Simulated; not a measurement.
# Al₂ (triplet): correlated methods under varied settings at distance Al1–Al2 = 5.462 Å

What do other methods and options give for Al₂ (triplet) at this geometry, and how long do they take?

Program: an electronic-structure code, Gaussian basis. Level of theory: the settings change from run to run. These are calculated values, not measurements.

22 further runs of the same task are left out: 13 that didn't finish, 9 set aside as unsound or not needed.

## (1) What is computed

The geometry derives from a PBE0/def2-TZVP stationary point (not a proven minimum). One bond is set to the value named and the two fragments are kept rigid.

2 atoms, charge 0, spin multiplicity 3.

Atoms are counted from 1 here; the program's logs count them from 0.

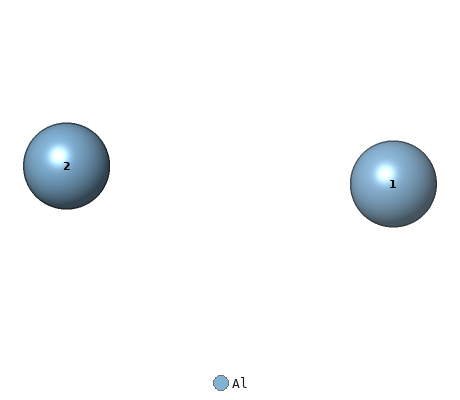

The geometry (aluminium light blue); atoms are numbered from 1 in the order of the file.

## (2) CISDT/cc-pVDZ

in.yaml

```yaml
crystal:
  periodic: [false, false, false]
  atoms:
    - {symbol: Al, position_ang: [0.000000, 0.000000, 0.000000]}
    - {symbol: Al, position_ang: [0.000000, 0.000000, 5.462000]}
basis:
  gaussian: {orbitals: cc-pVDZ}
magnetization: {spin_polarized: false, initial_magnetization: 2}
correlation: {active_space: {ras: {orbitals: [2, 2, 22], electrons: 6, max_holes: 3, max_particles: 3}, fixed_orbitals: true}}
scf: {lower_state_search: off}
```

Run with:

```
> dft run in.yaml --threads 1 --pin off --events-out ev --progress --plain --max-ram 2393MiB
```

The log of the run:

```text
Functional definition: HF
  name "HF"
  cite "Fock, Z. Phys. 61, 126 (1930) doi:10.1007/BF01340294"
  parent pbe
  exchange = exact_x
  correlation = 0
these checks for a lower state are left out or cut short: stability, starts, cluster_reference, orbital_swaps, neighbouring_geometries, increment
364 factors; integrals over basis functions are off by at most 1.8e-4 eV
mean field evaluation 1: about -13161.8934 eV, gradient 1.7e0 eV
mean field evaluation 2: about -13161.9034 eV, gradient 1.7e0 eV
mean field evaluation 4: about -13161.9745 eV, gradient 1.8e-1 eV
mean field evaluation 8: about -13161.9758 eV, gradient 3.6e-2 eV
mean field evaluation 16: about -13161.9759 eV, gradient 2.5e-4 eV
mean field evaluation 32: about -13163.2764 eV, gradient 1.5e-6 eV
mean field -13163.27642893 eV, -483.7414863741 hartree, gradient 1.4e-6 eV, S^2 2.000000; 0 other end points of the search recorded, 0 dependent functions left out
reference -13163.27642893 eV, -483.7414863741 hartree; 14, 12 occupied and 22, 24 virtual orbitals, 364 factors
state -13165.95519458 eV, -483.8399291958 hartree
Total energy: -13165.95519458 eV, -483.8399291958 hartree
Checks for a lower state left out: stability, starts, cluster_reference, orbital_swaps, neighbouring_geometries, increment
```

Run time: 1.5 s. Hardware: 1 thread of Arm Neoverse V1, shared host.

From the report: 66,220 determinants.

## (3) MP2 on ROHF/def2-mTZVP

in.yaml

```yaml
crystal:
  periodic: [false, false, false]
  atoms:
    - {symbol: Al, position_ang: [0.000000, 0.000000, 0.000000]}
    - {symbol: Al, position_ang: [0.000000, 0.000000, 5.462000]}
basis:
  gaussian: {orbitals: def2-mTZVP}
magnetization: {spin_polarized: false, initial_magnetization: 2}
correlation: {method: mp2, electrons: outside_noble_gas}
```

Same command.

The log of the run (excerpt; [...] marks lines left out):

```text
Functional definition: HF
  name "HF"
  cite "Fock, Z. Phys. 61, 126 (1930) doi:10.1007/BF01340294"
  parent pbe
[...]
386 factors; integrals over basis functions are off by at most 5.2e-4 eV
[...]
mean field -13163.27777902 eV, -483.7415359889 hartree, gradient 2.6e-9 eV, S^2 2.000000; 25 other end points of the search recorded, 0 dependent functions left out
[...]
10 core orbitals not correlated: weight in the atoms' cores, before any rotation towards them, 1.000 or more for the frozen orbitals, at most 0.000 for the correlated occupied ones
reference -13163.27777902 eV, -483.7415359889 hartree; 4, 2 occupied and 30, 32 virtual orbitals, 386 factors
second order -1.45148787 eV of doubles, -0.04546749 eV of singles
Total energy: -13164.77473438 eV, -483.7965480836 hartree
```

Run time: 4 s. Hardware: 1 thread of Arm Neoverse V1, shared host.

## (4) CASSCF(2,10)/6-31G

in.yaml

```yaml
crystal:
  periodic: [false, false, false]
  atoms:
    - {symbol: Al, position_ang: [0.000000, 0.000000, 0.000000]}
    - {symbol: Al, position_ang: [0.000000, 0.000000, 5.462000]}
basis:
  gaussian: {orbitals: 6-31G}
magnetization: {spin_polarized: false, initial_magnetization: 2}
hamiltonian: {pseudopotentials: {relativity: none}}
correlation: {active_space: {window: {electrons: 2, orbitals: 10}, states: [{multiplicity: 3, weights: [1, 1, 1]}], root: 1}}
scf: {lower_state_search: light}
```

Launched as before.

The log of the run (excerpt; [...] marks lines left out):

```text
Functional definition: HF
  name "HF"
  cite "Fock, Z. Phys. 61, 126 (1930) doi:10.1007/BF01340294"
  parent pbe
[...]
480 factors; integrals over basis functions are off by at most 1.7e-7 eV
[...]
mean field -13162.40510195 eV, -483.7094656980 hartree, gradient 6.6e-6 eV, S^2 2.000000; 22 other end points of the search recorded, 0 dependent functions left out
reference -13162.40510195 eV, -483.7094656980 hartree; 14, 12 occupied and 12, 14 virtual orbitals, 480 factors
state -13162.43985635 eV, -483.7107428985 hartree
state -13162.43983249 eV, -483.7107420217 hartree
state -13162.37829095 eV, -483.7084804120 hartree
Total energy: -13162.43983249 eV, -483.7107420217 hartree
```

It took 9.5 s on 1 thread of Arm Neoverse V1, shared host.

From the report: 100 determinants; active occupations (of the averaged states) 0.42, 0.39, 0.39, 0.27, 0.27, 0.24, 0.00, 0.00, 0.00, 0.00.

## (5) BCCD(T) on UHF/def2-SVPD

in.yaml

```yaml
crystal:
  periodic: [false, false, false]
  atoms:
    - {symbol: Al, position_ang: [0.000000, 0.000000, 0.000000]}
    - {symbol: Al, position_ang: [0.000000, 0.000000, 5.462000]}
basis:
  gaussian: {orbitals: def2-SVPD, point_charges: [{charge: 0.50, position_ang: [3.181, 0.517, -0.075]}]}
magnetization: {spin_polarized: true, initial_magnetization: 2}
correlation: {method: bccd_t, electrons: outside_noble_gas, diis_vectors: 12}
accuracy: high
```

Same command.

The log of the run (excerpt; [...] marks lines left out):

```text
Functional definition: HF
  name "HF"
  cite "Fock, Z. Phys. 61, 126 (1930) doi:10.1007/BF01340294"
  parent pbe
[...]
737 factors; integrals over basis functions are off by at most 3.5e-9 eV
[...]
mean field -13159.54889350 eV, -483.6045019736 hartree, gradient 4.2e-8 eV, S^2 2.035722; 31 other end points of the search recorded, 0 dependent functions left out
determinant -13159.54889350 eV, -483.6045019736 hartree, with singles and doubles -13162.06933869 eV, -483.6971266257 hartree
determinant -13159.44114130 eV, -483.6005421532 hartree, with singles and doubles -13161.95983919 eV, -483.6931025933 hartree
determinant -13159.44078625 eV, -483.6005291055 hartree, with singles and doubles -13161.95916573 eV, -483.6930778442 hartree
determinant -13158.97562975 eV, -483.5834349193 hartree, with singles and doubles -13161.53933180 eV, -483.6776492317 hartree
[...]
determinant -13159.44114130 eV, -483.6005421532 hartree, with singles and doubles -13161.96030522 eV, -483.6931197198 hartree
determinant -13159.44078625 eV, -483.6005291055 hartree, with singles and doubles -13161.95954978 eV, -483.6930919578 hartree
determinant -13158.97562975 eV, -483.5834349193 hartree, with singles and doubles -13161.53902706 eV, -483.6776380327 hartree
10 core orbitals not correlated: weight in the atoms' cores, before any rotation towards them, 1.000 or more for the frozen orbitals, at most 0.000 for the correlated occupied ones
reference -13159.54889350 eV, -483.6045019736 hartree; 4, 2 occupied and 34, 36 virtual orbitals, 737 factors
second order -1.67413534 eV of doubles, -0.00000000 eV of singles
cycle   1  -2.51808770 eV  change    1.8e-3 eV  update   2.6e-3
[...]
cycle  31  -2.51483382 eV  change   1.5e-11 eV  update  7.2e-10
perturbative correction -0.04880598 eV, -0.0017935867 hartree
Total energy: -13162.11253330 eV, -483.6987139985 hartree
```

Wall time 19 s (1 thread of Arm Neoverse V1, shared host).

From the report: ⟨S²⟩ of the determinant 2.036 (pure triplet: 2.00); correlation -2.5636 eV; largest double amplitude 0.11.

## (6) CCSD(T) on UHF/aug-cc-pVDZ

in.yaml

```yaml
crystal:
  periodic: [false, false, false]
  atoms:
    - {symbol: Al, position_ang: [0.000000, 0.000000, 0.000000]}
    - {symbol: Al, position_ang: [0.000000, 0.000000, 5.462000]}
basis:
  gaussian: {orbitals: aug-cc-pVDZ, point_charges: [{charge: -0.50, position_ang: [4.121, 0.852, -0.635]}]}
magnetization: {spin_polarized: true, initial_magnetization: 2}
hamiltonian: {pseudopotentials: {relativity: scalar}}
correlation: {method: ccsd_t, electrons: outside_noble_gas}
```

Same command.

The log of the run (excerpt; [...] marks lines left out):

```text
Functional definition: HF
  name "HF"
  cite "Fock, Z. Phys. 61, 126 (1930) doi:10.1007/BF01340294"
  parent pbe
[...]
546 factors; integrals over basis functions are off by at most 4.1e-4 eV
[...]
mean field -13185.13752775 eV, -484.5448669375 hartree, gradient 1.3e-6 eV, S^2 2.035936; 23 other end points of the search recorded, 0 dependent functions left out
determinant -13185.13752775 eV, -484.5448669375 hartree, with singles and doubles -13187.75862661 eV, -484.6411905442 hartree
determinant -13185.12693465 eV, -484.5444776482 hartree, with singles and doubles -13187.74894228 eV, -484.6408346516 hartree
determinant -13185.10210588 eV, -484.5435652080 hartree, with singles and doubles -13187.72176018 eV, -484.6398357277 hartree
determinant -13185.07987893 eV, -484.5427483825 hartree, with singles and doubles -13187.69556455 eV, -484.6388730562 hartree
[...]
determinant -13185.07322434 eV, -484.5425038311 hartree, with singles and doubles -13187.67582522 eV, -484.6381476490 hartree
determinant -13185.00183868 eV, -484.5398804564 hartree, with singles and doubles -13187.62047559 eV, -484.6361135877 hartree
determinant -13184.90929829 eV, -484.5364796598 hartree, with singles and doubles -13187.52451303 eV, -484.6325870286 hartree
determinant -13184.90340931 eV, -484.5362632437 hartree, with singles and doubles -13187.52461199 eV, -484.6325906654 hartree
10 core orbitals not correlated: weight in the atoms' cores, before any rotation towards them, 1.000 or more for the frozen orbitals, at most 0.000 for the correlated occupied ones
reference -13185.13752775 eV, -484.5448669375 hartree; 4, 2 occupied and 40, 42 virtual orbitals, 546 factors
second order -1.70357885 eV of doubles, -0.00000000 eV of singles
cycle   1  -2.60553929 eV  change   -1.1e-6 eV  update   3.5e-6
perturbative correction -0.04655017 eV, -0.0017106872 hartree
Total energy: -13187.78961721 eV, -484.6423294275 hartree
Relativity: scalar
```

Run time: 26 s. Hardware: 1 thread of Arm Neoverse V1, shared host.

From the report: ⟨S²⟩ of the determinant 2.036 (pure triplet: 2.00); correlation -2.6521 eV; T1 0.018; largest double amplitude 0.06.

## (7) CCSD(T)/STO-3G

in.yaml

```yaml
crystal:
  periodic: [false, false, false]
  atoms:
    - {symbol: Al, position_ang: [0.000000, 0.000000, 0.000000]}
    - {symbol: Al, position_ang: [0.000000, 0.000000, 5.462000]}
basis:
  gaussian: {orbitals: STO-3G, fitting: {mean_field: def2-universal-jkfit}}
magnetization: {spin_polarized: true, initial_magnetization: 2}
hamiltonian: {xc: {name: r2SCAN}}
correlation: {method: ccsd_t, electrons: valence}
output: {forces: true}
```

The command is unchanged.

The log of the run (excerpt; [...] marks lines left out):

```text
Functional definition: r2SCAN
  name "r2SCAN"
  cite "Furness, Kaplan, Ning, Perdew & Sun, J. Phys. Chem. Lett. 11, 8208 (2020) doi:10.1021/acs.jpclett.0c02405"
  cite "Furness, Kaplan, Ning, Perdew & Sun, J. Phys. Chem. Lett. 11, 9248 (2020) doi:10.1021/acs.jpclett.0c03077"
  parent r2scan
[...]
256 factors; integrals over basis functions are off by at most 7.0e-3 eV
[...]
mean field -13022.43667339 eV, -478.5657208223 hartree, gradient 7.9e-11 eV, S^2 2.000000; 24 other end points of the search recorded, 0 dependent functions left out
10 core orbitals not correlated: weight in the atoms' cores, before any rotation towards them, 1.000 or more for the frozen orbitals, at most 0.000 for the correlated occupied ones
reference -12999.23900703 eV, -477.7132223079 hartree; 4, 2 occupied and 4, 6 virtual orbitals, 256 factors
second order -0.76731780 eV of doubles, -0.00583882 eV of singles
cycle   1  -1.12379749 eV  change   -3.5e-1 eV  update   6.7e-2
[...]
cycle  26  -1.39399498 eV  change  -4.8e-10 eV  update  7.1e-10
perturbative correction 0.00000625 eV, 0.0000002295 hartree
[...]
Total energy: -13000.63299577 eV, -477.7644504491 hartree
Atom 0 at     0.000000     0.000000     0.000000 Å, force     0.000000    -0.000000     0.003553 eV/Å
Atom 1 at     0.000000     0.000000     5.462000 Å, force     0.000000     0.000000    -0.003553 eV/Å
Dipole moment:    -0.000000    -0.000000     0.003118 e Å
```

Wall time 76 s (1 thread of Arm Neoverse V1, shared host).

From the report: ⟨S²⟩ of the determinant 2.000 (pure triplet: 2.00); correlation -1.3940 eV; T1 0.009; largest double amplitude 0.13. The orbitals are Kohn-Sham ones, so correlation energy and T1 don't compare with those on Hartree-Fock orbitals.

## (8) All runs side by side

Where basis and cores are those of an earlier FCI/cc-pVDZ run (-13166.1152 eV), and the state is the same kind, the miss against it is given.

```csv
level,correlated,functions,energy (eV),from FCI (meV),time
CISDT/cc-pVDZ,outside noble gas,36,-13165.9552,160.0,1.5 s
MP2 on ROHF/def2-mTZVP,outside noble gas,44,-13164.7747,,4 s
"CASSCF(2,10)/6-31G (excited root 1 of an average)",,26,-13162.4398,,9.5 s
BCCD(T) on UHF/def2-SVPD (beside a point charge),outside noble gas,48,-13162.1125,,19 s
"CCSD(T) on UHF/aug-cc-pVDZ (beside a point charge, relativity set)",outside noble gas,54,-13187.7896,,26 s
CCSD(T)/STO-3G (on r2SCAN orbitals),valence,18,-13000.6330,,76 s
```

## (9) Outcome

| quantity | value |
| --- | --- |
| runs | 6 |
| quickest | CISDT/cc-pVDZ, 1.5 s |
| slowest | CCSD(T)/STO-3G (on r2SCAN orbitals), 76 s |

In words: Total energies in different bases, with other cores or another treatment of relativity can't be set against each other. CCSD(T)/STO-3G (on r2SCAN orbitals) took 49 times as long as CISDT/cc-pVDZ; the jobs differ in more than the method.
